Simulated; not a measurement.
# Field-gradient calculation, with input and output: Si

The run: field-gradient calculation of Si (2 atoms in the cell). Method and program: DFT, PBE, plane waves, PAW, no spin polarisation.

Figures and captions count atoms from 1; the log counts them from 0 in places.

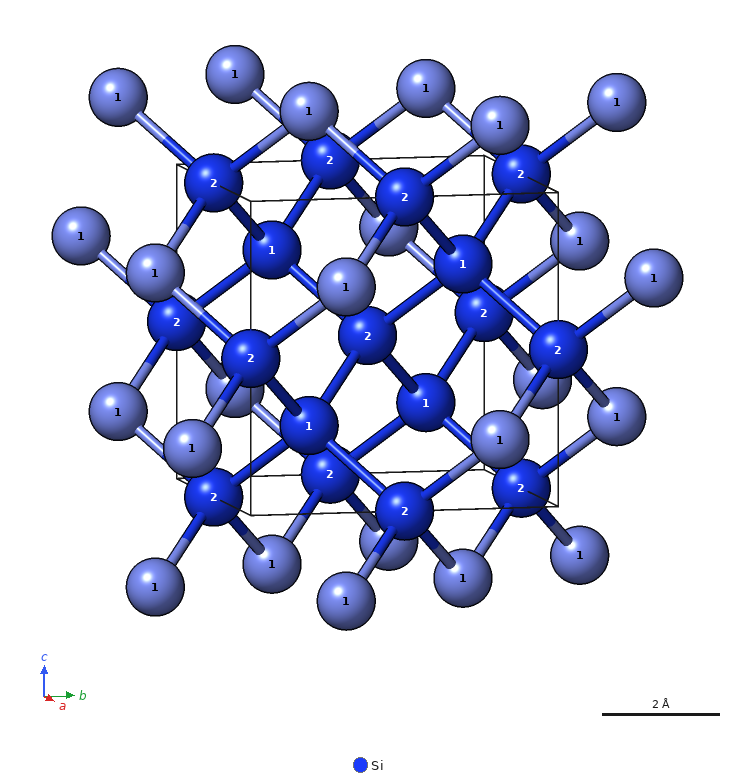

**Figure 1.** The structure as given in the input (ball-and-stick view of the cell 4 times as large as that of the calculation, set on its symmetry axes, seen slightly off an axis; neighbours outside the cell are drawn fainter; atoms are numbered from 1 in the order of the input).

Key numbers:

- outcome: converged
- space group (tolerance 0.01 Å): Fd-3m (227)
- electrons treated: 8
- free energy: −1271.6043 eV
- Fermi energy: 6.252 eV
- gap on the k-point mesh: 0.58 eV
- pressure: 2.23 GPa
- field gradient V_zz (10²¹ V/m²): zero at all sites
- largest force (length of the vector), held atoms and coordinates included: under 0.001 eV/Å
- hardware: 1 thread of AMD EPYC (Zen 5), 64 GiB of memory available, shared host
- peak memory: 0.31 GiB

Notes:

Settings chosen away from the usual ones: scf.occupations.width = null, scf.occupations.method = "tetrahedron", basis.ecutwfc = "25.7 Ry". These settings are looser than, or depart from, a standard set-up, so the numbers are not reference values for this system. Warnings of the run: the cutoff is below the recommended one.

The input:
```yaml
crystal:
  lattice:
    - [0.0, 2.71356, 2.71356]
    - [2.71356, 0.0, 2.71356]
    - [2.71356, 2.71356, 0.0]
  atoms:
    - { symbol: Si, position: [0.75, 0.75, 0.75] }
    - { symbol: Si, position: [0.5, 0.5, 0.5] }
kpoints:
  mp_grid: { grid: [9, 9, 9] }
scf:
  occupations: { method: tetrahedron }
hamiltonian:
  xc: pbe
  pseudopotentials: { kind: paw, frozen_core: stored }
output:
  forces: true
  stress: true
  populations: true
  efg: {}
basis:
  ecutwfc: "25.7 Ry"
```

Launch command:
```bash
dft run input.yaml --threads 1 --pin off --max-ram 3072MiB --backend cpu --events-out ev --progress --plain --runs-dir out
```

The program's output:
```
Warning: output.forces, output.stress, relax.cell or npt_langevin: where a Kohn–Sham band that disperses or a degenerate level is filled in part under the method tetrahedron, the forces or the stress that this run publishes need not agree with its energy (scf.occupations.method in the input reference, under Limitations); prefer a smearing scheme for the forces or the stress
Warning: basis.ecutwfc = 349.6663132609458 eV is below the records' recommended 420 eV, and the density's cutoff is lower with it unless basis.ecutrho_ratio is high enough to keep the records' density cutoff: compare with a run at a higher cutoff
Engine: dft, x86_64-unknown-linux-gnu
Pseudopotentials: kind: paw
Pseudopotential: Si, paw, valence charge 4, recommended cutoff 420 eV (normal), Si.paw
Functional definition: PBE
  parameter kappa = 0.804
  parameter beta = 0.06672455060314922
  exchange = pbe_x(kappa = kappa, mu = beta*pi^2/3)
  correlation = pbe_c(beta = beta)
Crystal: 2 atoms, lattice volume = 39.962 Å³
Basis set: ecut = 349.6663132609458 eV, 609 PW (Γ), exchange–correlation on 48×48×48 points (8 copies of the dense FFT grid, shifted against one another)
Bands: 8, of which v1, the nominal top of the filled ones, is band 4 counted from 1 (3 counted from 0)
Symmetry: 48 space group operations
Space group: Fd-3m (ITA 227), of the structure as read, at distance tolerance 3.4e-5 Å
k-points: 35 of 729
Non-local potential: Si, projectors of the file, l = 0: 2, l = 1: 2, l = 2: 2
PAW form: soft (Blöchl's): semilocal exchange-correlation on the pseudo side does not see the compensation charge
PAW one-centre angular grid: Si, 110 points (default); XC on 64 Gauss nodes
Initial density: superposition of atomic densities (neutral atoms: chi_scale 0, normalization atom), corrected by the library's trained network
Initial wavefunctions: pseudopotential atomic-orbital guess
Functional: x = pbe(κ = 0.804, μ = 0.2195149727645171), c = pbe(β = 0.06672455060314922)
SCF iter   1: F=—  HF=-1271.603805 eV  |F-HF|=—  |Δ(HF+E_count)|=         —  Δρ=1.18e-3  dr2=2.71e-4  ethr=1.77e-3  ⟨swp⟩=6.1  Hψ=2525  notcnv=0
preconditioner: auto → none  [insulator: Δε(μ)=0.579 eV  Ē_g=9.488 eV  n_scr=8 (ndim 8)  ℏωp=16.6 eV  f_vac=0.000  ε∞_Penn≈4.1]
SCF iter   2: F=—  HF=-1271.604231 eV  |F-HF|=—  |Δ(HF+E_count)|=   4.25e-4  Δρ=5.09e-4  dr2=4.51e-5  ethr=3.39e-6  ⟨swp⟩=2.5  Hψ=847  notcnv=0
SCF iter   3: F=—  HF=-1271.604295 eV  |F-HF|=—  |Δ(HF+E_count)|=   6.40e-5  Δρ=9.63e-5  dr2=2.21e-6  ethr=5.63e-7  ⟨swp⟩=2.8  Hψ=552  notcnv=0
SCF iter   4: F=—  HF=-1271.604296 eV  |F-HF|=—  |Δ(HF+E_count)|=   1.63e-6  Δρ=2.34e-5  dr2=1.59e-7  ethr=2.77e-8  ⟨swp⟩=3.0  Hψ=560  notcnv=0
SCF iter   5: F=-1271.604296 eV  HF=-1271.604296 eV  |F-HF|=9.96e-10  |Δ(HF+E_count)|=   3.65e-8  Δρ=2.92e-6  dr2=1.52e-9  ethr=1.25e-9  ⟨swp⟩=4.0  Hψ=840  notcnv=0
SCF 1 converged in 5 iterations: F = -1271.604296 eV  dr2 = 1.52e-9
  greatest PAW one-centre occupation: 0.634 electrons in one spin orbital (limit 2), on the Si atom at site 1 (counted from 0), in its partial waves of l = 0
```

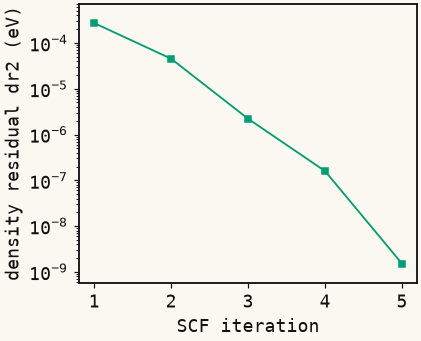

**Figure 2.** Convergence of the self-consistent field: density residual dr2 against the SCF iteration. The residual falls at every step.

```
SCF converged after 5 iterations
Stability not checked: this state was not tested for a lower state beside it, because cold or Methfessel-Paxton smearing, or corrected tetrahedra, fill the levels in a way that the test cannot read (fill_not_monotonic; see scf.lower_state_search)
Free energy (F): -1271.604296 eV
Harris-Foulkes:  -1271.604296 eV  (|F-HF|=9.96e-10)
Internal energy: -1271.604296 eV  (E = F + TS)
E sigma→0 (E₀):  -1271.604296 eV
Fermi energy:    6.251598 eV
--- Per-component energies (eV) ---
  E_band       = 9.456560
  E_kinetic    = 80.901460
  E_local      = -54.687510  (includes V_loc(G=0)·N_el)
  E_nonlocal   = 52.065641
  E_hartree    = 14.892276
  E_xc         = -110.468805
  E_vxc        = -93.607213  (∫ρ·V_xc dr)
  E_paw        = -1025.624828  (= ΣΔE_a)
  E_vpaw       = -5.000513  (= ΣTr[D̂ρ^β])
  E_aug_tail   = 0.000034  (compensation charges beyond the density's cutoff)
  E_ewald      = -228.682563
  E_smearing   = -0.000000  (= −TS)
  E_closure    = -0.000000  (closes the sum)
  Σ components = -1271.604296   (vs F -1271.604296, Δ=0.00e0)
--- Forces (eV/Å), atoms counted from 1 ---
  atom   1  Si     0.00000000    -0.00000000    -0.00000000
  atom   2  Si     0.00000000    -0.00000000    -0.00000000
  max |Σ_I F_I| component: 8.33e-17 eV/Å
--- Stress (GPa, compression-positive) ---
        2.233187      -0.000000       0.000000
       -0.000000       2.233187       0.000000
       -0.000000       0.000000       2.233187
  P = ⅓ Tr σ = 2.2332 GPa (22.332 kbar)
--- PAW observables at the nuclei: V_zz in 10²¹ V/m², potentials from the cell's mean, atoms counted from 1 ---
  atom   1  Si V_zz =    +0.000000   η = 0.0000   by run symmetry: forbidden
            electrostatic potential = -1358.543849 V   contact ρ = none
  atom   2  Si V_zz =    +0.000000   η = 0.0000   by run symmetry: forbidden
            electrostatic potential = -1358.543849 V   contact ρ = none
--- Band table (eV; the first three rows and the last of 35) ---
  k-point 0: bands = ["-5.7244", "6.2516", "6.2516", "6.2516", "8.8135", "8.8135", "8.8135", "9.6377"]
  k-point 1: bands = ["-5.5626", "4.9077", "6.0148", "6.0148", "8.7998", "9.1645", "9.1645", "10.7414"]
  k-point 2: bands = ["-5.0871", "2.8276", "5.5893", "5.5893", "8.3898", "9.6933", "9.6933", "12.7131"]
  k-point 34: bands = ["-2.0051", "-0.8429", "2.1896", "2.8331", "10.1044", "10.1915", "10.8945", "12.6367"]
--- Löwdin populations: 2 sites ---
  site symbol       q [e]
     0     Si      3.9626
     1     Si      3.9626
  spilling = 0.009338 (of n_electrons = 8.000000)
```

File populations.tsv:
```
# site	symbol	l	j	q
# orbitals = lowdin
# n_electrons = 8.000000
# spilling = 0.009338
0	Si	0_3S	-	1.183672
0	Si	1_3P	-	2.778978
1	Si	0_3S	-	1.183672
1	Si	1_3P	-	2.778978
```

The run behind this (2 atoms in its input) needed 0.29 s (wall time) on one thread of AMD EPYC 9R45 (Zen 5). The machine was shared with other jobs. The program was a development build.
